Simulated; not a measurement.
# H_N in GaN (P6_3mc), charge 0, part 2 of 2

How does the lattice of GaN (P6_3mc) respond to H_N at charge 0, and which states lie at the filling edge? The model is a cell of 72 host atoms with 1 N taken out and 1 H put in.

Plane-wave PAW DFT, r2SCAN and PBEsol; relaxation and single points of a defect supercell.

So far: Set-up; Relaxing the atoms, r2SCAN.

**3. Single point on the relaxed structure**

Level of this step: plane-wave PAW DFT, r2SCAN; single point of a neutral defect supercell on the structure relaxed with r2SCAN; PAW set soft_1.

Defect states can disperse in a cell of this size, so the energy is taken again at a 2×2×2 shifted mesh, on the relaxed structure. This run also reports how far each state near the gap is spread.

The sampling is now a 2×2×2 shifted mesh.

File q0.point/input.yaml:

```yaml
crystal:
  checkpoint: "../q0.relax.run"
  host: checkpoint
basis:
  ecutwfc: 500
  xc_grid: 2
hamiltonian:
  xc: r2scan
  pseudopotentials: { kind: paw, paw: { folder: soft_1 } }
kpoints:
  mp_grid: { grid: [2, 2, 2], shift: [0.5, 0.5, 0.5] }
scf:
  occupations: { method: fermi_dirac, width: 0.01 }
  max_iter: 80
output:
  forces: true
  eigenvalues: true
  charged_corrections:
    epsilon: [5.83, 5.83, 6.02]
    static_epsilon: [10.1, 10.1, 11.19]
    defect_position: [0.555556, 0.444444, 0.437947]
  eigenstates: { localisation: true }
  populations: true
  band_densities: [{ bands: [v1, v1] }, { bands: [c1, c1] }]
  write_density: true
  write_potential: true
  volumetric_format: npy
checkpoint:
  read: "../q0.relax.run"
  write: "../q0.point.run"
  compress: false
  write_wavefunctions: false
  write_every: 100000
```

Run with:

```bash
$ dft run input.yaml --threads 4 --pin off --max-ram 15073MiB --backend cpu --events-out ev --progress --plain --runs-dir out
```

Numbers of over 12 decimals in the logs are rounded to 6 here.

The program printed:

```text
[...]
crystal.checkpoint: the structure is that of <dir>, a `relax` run, at its step 12: its result, under r2scan at a charge of 0 e; 72 atoms read, 0 with a starting moment; crystal.structure_sha256 for this input is
[...]
Crystal: 72 atoms, lattice volume = 818.845 Å³
Basis set: ecut = 500 eV, 20899 PW (Γ), exchange–correlation on 144×144×160 points (8 copies of the dense FFT grid, shifted against one another)
Bands: 394, of which v1, the nominal top of the filled ones, is band 322 counted from 1 (321 counted from 0)
Symmetry: 1 space group operations
[...]
k-points: 4 of 8 (time reversal used)
[...]
SCF iter   8: F=-149976.848261 eV  HF=-149976.848261 eV  |F-HF|=9.60e-10  |Δ(HF+E_count)|=   4.20e-8  Δρ=1.12e-6  dr2=9.29e-9  dr2_τ=6.01e-10  ethr=1.55e-11  ⟨swp⟩=8.0  Hψ=8277  notcnv=0
SCF 1 converged in 8 iterations: F = -149976.848261 eV  dr2 = 9.29e-9
[...]
SCF converged after 8 iterations
Free energy (F): -149976.848261 eV
[...]
Internal energy: -149976.848261 eV  (E = F + TS)
E sigma→0 (E₀):  -149976.848261 eV
Fermi energy:    11.473430 eV
[...]
--- Forces (eV/Å), atoms counted from 1 ---
  atom   1  Ga     0.01717593     0.02423078    -0.04476270
  atom   2  Ga    -0.04631979     0.02609647     0.01803969
  [... 23 atoms left out ...]
  atom  26  Ga     0.08407015    -0.00983888    -0.02793844
  atom  27  N      0.00449669    -0.04147010     0.00334583
  atom  28  N     -0.02573578    -0.02896225    -0.04844097
  [... 4 atoms left out ...]
  atom  33  Ga     0.03011515    -0.10770633    -0.02008752
  atom  34  Ga    -0.03599961    -0.05384787     0.05863998
  atom  35  H     -0.08800783     0.17188784     0.11977629
  atom  36  N     -0.01037929     0.00612539     0.02041051
  [... 6 atoms left out ...]
  atom  43  N      0.03329644    -0.04625815     0.00715536
  [... 14 atoms left out ...]
  atom  58  Ga     0.09781773    -0.07422124    -0.00268127
  [... 5 atoms left out ...]
  atom  64  N     -0.01564369     0.01066780    -0.04401613
  [... 8 atoms left out ...]
  max |Σ_I F_I| component: 1.66e-3 eV/Å
--- Band table (eV) ---
[...]
[... further k-points left out ...]
--- Löwdin populations: 72 sites ---
  site symbol       q [e]
     0     Ga     12.1496
     1     Ga     12.1377
  [... 23 atoms left out ...]
    25     Ga     12.2153
    26      N      5.8039
    27      N      5.7977
  [... 4 atoms left out ...]
    32     Ga     12.4537
    33     Ga     12.2101
    34      H      1.1699
    35      N      5.8003
  [... 6 atoms left out ...]
    42      N      5.8047
  [... 14 atoms left out ...]
    57     Ga     12.4705
  [... 5 atoms left out ...]
    63      N      5.7915
  [... 8 atoms left out ...]
  spilling = 0.001727 (of n_electrons = 644.000000)
--- Band densities, each state counted as filled ---
  window                                       electrons  max residual (eV)  cut levels
  bands: [v1, v1]                               2.000000             2.5e-9           0
  bands: [c1, c1]                               2.000000             1.7e-4           0
```

Elapsed: 2.8 min, on 4 threads of Arm Neoverse V2, shared host; peak memory 7.2 GiB.

Reading the cycles: dr2 is the Hartree energy of the density residual (eV), the measure of convergence; HF is the Harris–Foulkes estimate of the energy, which meets the free energy F at convergence.

Under r2SCAN at a 2×2×2 shifted mesh the largest force component on this structure is 0.17 eV/Å, so it isn't at rest in these settings.

States next to the filling edge at the first k-point, on the run's own zero (eigenstates.tsv). The participation number counts the atoms that a state is spread over, of 72; bands count from 0.

| spin | band | energy (eV) | occupation | participation | largest share on | share |
| --- | --- | --- | --- | --- | --- | --- |
| both | 316 | 8.725 | 2.00 | 42.6 | N63 | 0.04 |
| both | 317 | 8.782 | 2.00 | 42.0 | N31 | 0.05 |
| both | 318 | 8.801 | 2.00 | 43.1 | N44 | 0.04 |
| both | 319 | 8.998 | 2.00 | 43.7 | N67 | 0.04 |
| both | 320 | 9.052 | 2.00 | 42.7 | N52 | 0.04 |
| both | 321 | 10.301 | 2.00 | 10.1 | Ga58 | 0.20 |
| both | 322 | 12.578 | 0.00 | 15.6 | Ga34 | 0.15 |
| both | 323 | 12.939 | 0.00 | 24.7 | Ga58 | 0.11 |
| both | 324 | 13.649 | 0.00 | 47.9 | Ga58 | 0.07 |
| both | 325 | 14.133 | 0.00 | 62.7 | Ga34 | 0.02 |
| both | 326 | 14.158 | 0.00 | 62.7 | N39 | 0.03 |

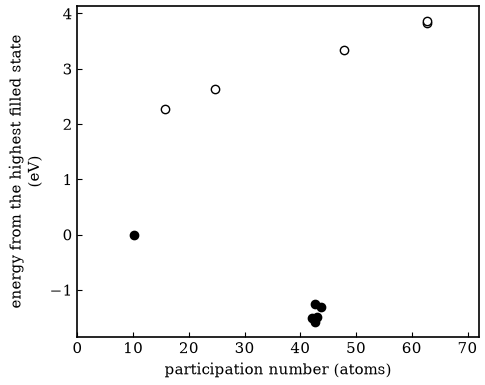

States next to the filling edge at the first k-point: energy against spread. Filled marks are occupied, open marks empty.

Under r2SCAN at the first k-point of a 2×2×2 shifted mesh, the highest filled state is spread over 10 of 72 atoms, and the lowest empty one, 2.28 eV above it, is spread over 16 of 72 atoms.

Löwdin populations of the atoms near the centre, and their excess over far atoms of the same element, which can also hold differences between inequivalent host sites (the log counts sites from 0):

| atom | distance from the centre (Å) | electrons | excess |
| --- | --- | --- | --- |
| H35 | 1.14 | 1.170 | - |
| Ga58 | 1.76 | 12.470 | 0.320 |
| Ga33 | 1.84 | 12.454 | 0.303 |
| Ga34 | 2.06 | 12.210 | 0.059 |
| Ga26 | 2.14 | 12.215 | 0.064 |
| N64 | 3.04 | 5.791 | -0.027 |
| N28 | 3.08 | 5.798 | -0.021 |
| N36 | 3.12 | 5.800 | -0.018 |

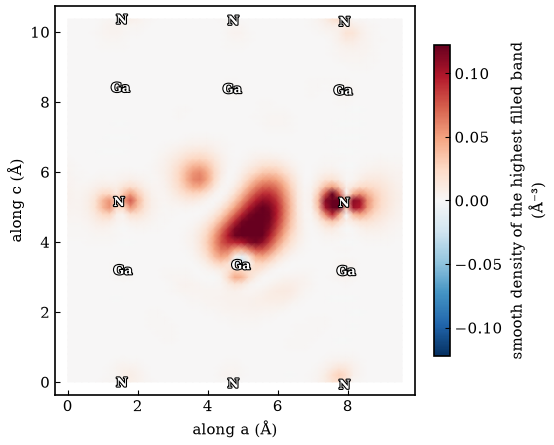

Smooth density of the highest filled band in the ac plane at fractional y = 0.444, through the centre, with atoms of Ga and N within 0.45 Å of it.

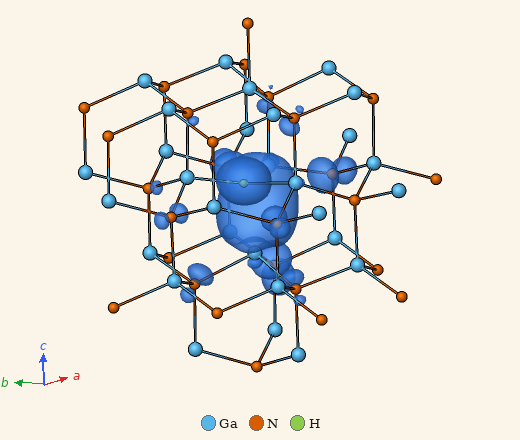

Surfaces of smooth density of the highest filled band = ±0.035 Å⁻³, which hold about 50 % of the integral of its size. The two colours are the two signs. Atoms within 5.5 Å of the centre are drawn.

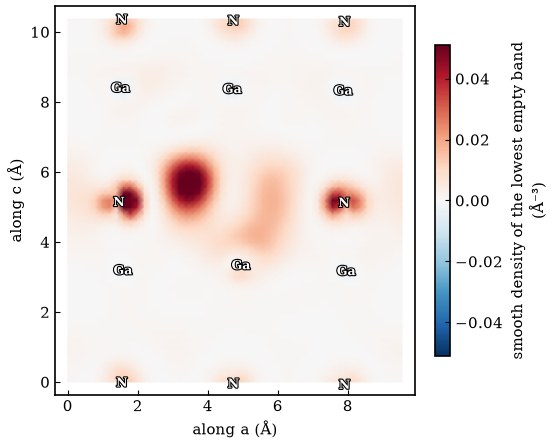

Smooth density of the lowest empty band in the ac plane at fractional y = 0.444, through the centre, with atoms of Ga and N within 0.45 Å of it.

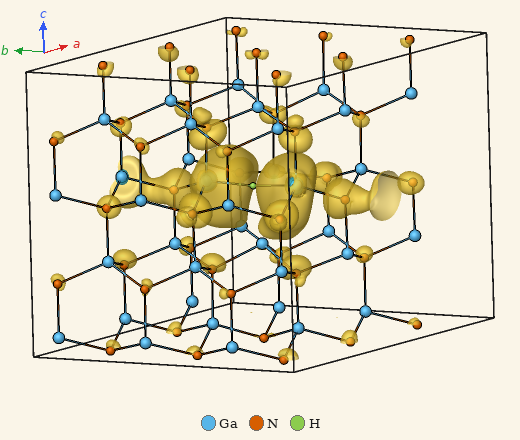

Surfaces of smooth density of the lowest empty band = ±0.011 Å⁻³, which hold about 50 % of the integral of its size. The two colours are the two signs.

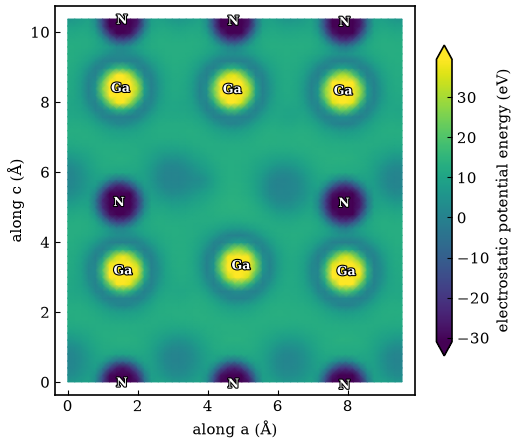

Electrostatic potential energy in the ac plane at fractional y = 0.444, through the centre, with atoms of Ga and N within 0.45 Å of it. With pseudopotentials it is smooth inside the atoms' cores, unlike the true potential.

**4. Single point, PBEsol**

PBEsol on the same structure is run to see how far the result rests on the functional, though not on the errors that semilocal functionals share.

File q0.pbesol/input.yaml:

```yaml
crystal:
  checkpoint: "../q0.relax.run"
  host: checkpoint
basis:
  ecutwfc: 420
  xc_grid: 2
hamiltonian:
  xc: pbesol
  pseudopotentials: { kind: paw, paw: { folder: soft_1 }, xc_functional: pbe }
kpoints:
  mp_grid: { grid: [2, 2, 2], shift: [0.5, 0.5, 0.5] }
scf:
  occupations: { method: fermi_dirac, width: 0.01 }
  max_iter: 80
output:
  forces: true
  eigenvalues: true
  charged_corrections:
    epsilon: [5.83, 5.83, 6.02]
    static_epsilon: [10.1, 10.1, 11.19]
    defect_position: [0.555556, 0.444444, 0.437947]
checkpoint:
  write: "../q0.pbesol.run"
  compress: false
  write_wavefunctions: false
  write_every: 100000
```

The program printed:

```text
[...]
Crystal: 72 atoms, lattice volume = 818.845 Å³
Basis set: ecut = 420 eV, 15995 PW (Γ), exchange–correlation on 128×128×144 points (8 copies of the dense FFT grid, shifted against one another)
Bands: 394, of which v1, the nominal top of the filled ones, is band 322 counted from 1 (321 counted from 0)
Symmetry: 1 space group operations
[...]
k-points: 4 of 8 (time reversal used)
[...]
SCF iter   1: F=—  HF=-148076.133749 eV  |F-HF|=—  |Δ(HF+E_count)|=         —  Δρ=1.02e-1  dr2=7.33e1  ethr=3.10e-3  ⟨swp⟩=4.5  Hψ=5087  notcnv=0  defer=34
[...]
SCF iter   5: F=—  HF=-148055.768864 eV  |F-HF|=—  |Δ(HF+E_count)|=   7.99e-2  Δρ=1.66e-3  dr2=1.89e-2  ethr=1.80e-5  ⟨swp⟩=2.0  Hψ=2622  notcnv=0  defer=178
[...]
Internal energy: -148055.779302 eV  (E = F + TS)
E sigma→0 (E₀):  -148055.779302 eV
Fermi energy:    11.354816 eV
[...]
--- Forces (eV/Å), atoms counted from 1 ---
  atom   1  Ga     0.02516824     0.02340124    -0.04488193
  atom   2  Ga    -0.03720483     0.03262938     0.03073597
  [... 23 atoms left out ...]
  atom  26  Ga     0.17183536    -0.06241132    -0.04433089
  atom  27  N      0.01798228    -0.03755014    -0.01621080
  atom  28  N     -0.03390527    -0.00449530    -0.04783347
  [... 4 atoms left out ...]
  atom  33  Ga    -0.01106287    -0.12680107     0.01826762
  atom  34  Ga    -0.01769148     0.03118607     0.03280527
  atom  35  H     -0.08135990     0.20628092     0.08403258
  atom  36  N      0.00165836    -0.01137416     0.01466050
  [... 6 atoms left out ...]
  atom  43  N      0.04051516    -0.03318099    -0.01137042
  [... 14 atoms left out ...]
  atom  58  Ga     0.04328835    -0.10401698     0.04852648
  [... 5 atoms left out ...]
  atom  64  N     -0.00424913     0.01508462    -0.07567043
  [... 8 atoms left out ...]
  max |Σ_I F_I| component: 2.10e-5 eV/Å
--- Band table (eV) ---
[...]
[... further k-points left out ...]
[key lines of the parts left out:]
SCF converged after 11 iterations
Free energy (F): -148055.779302 eV
```

Run time: 99 s. Hardware: 4 threads; peak memory 5.4 GiB; 6.4 min of CPU time.

Under PBEsol at a 2×2×2 shifted mesh the largest force component on this structure is 0.21 eV/Å, so it isn't at rest in these settings. Filled and empty levels lie 1.56 eV apart.

From the caveats of place-levels on the r2SCAN run of this state at a 2×2×2 shifted mesh, each cut to its opening words:

- charge 0: its displacements don't fall off away from the defect: farther atoms stand 0.027 Å off the host's places

**5. Outcome**

| Quantity | Value |
| --- | --- |
| charge | 0 |
| total moment | none, the run has no spin polarisation |
| energy gained in the first finished relaxation of this state as set up | 3.39 eV, from the randomly displaced start |
| largest displacement from the ideal sites (r2SCAN) | 1.14 Å |
| neighbours of H35 (r2SCAN) | Ga 1.64, Ga 1.71, N 2.52, N 2.55, N 2.59, N 2.62 Å |
| move of H35 off its site | 1.14 Å |
| highest filled state at the first k-point | spread over 10 of 72 atoms |
| lowest empty state at the first k-point | 2.28 eV above it, spread over 16 of 72 atoms |

In words: At charge 0 the cell relaxes by 3.39 eV from its start (a figure that depends in part on that start) in its first finished relaxation; after the last one (r2SCAN) atoms stand up to 1.14 Å from the ideal sites; at the first k-point the highest filled state is spread over 10 of 72 atoms and the lowest empty one lies 2.28 eV above it. place-levels (r2SCAN) holds charge 0 at 0 μB, and puts (+1/0) at 1.49 eV (no change of the lowest state) and (0/−1) at 2.90 eV (with band filling) above the valence top, with a gap of 2.35 eV. The energy fell by 3.385 eV from the randomly displaced start; against the sites as typed, H35 ends farthest off, by 1.14 Å, once the mean shift is taken out. H35 ends 1.14 Å from where it was put, so the defect's name tells the start alone. Under r2SCAN at a 2×2×2 shifted mesh the largest force component on this structure is 0.17 eV/Å, so it isn't at rest in these settings. Limits: r2SCAN makes the gap too small and tends to spread out bound carriers; force components of up to 0.17 eV/Å remain in a run at the final settings.

[Logs are printed without paths, hosts, clocks, repeated set-up lines and the standing remarks that a program may print on its own settings, such as how far it seeks lower states.]

[Hosts, paths, dates, database ids (printed as entryN), source tags and the programs' standing remarks are cut or masked in the printed files.]

[A defect's name tells the site on which it was built; relaxed atoms can leave that site.]

[For some hosts the program warned that the k-mesh of the response run may be too coarse for force constants and the static dielectric constant; such warnings are not shown here.]
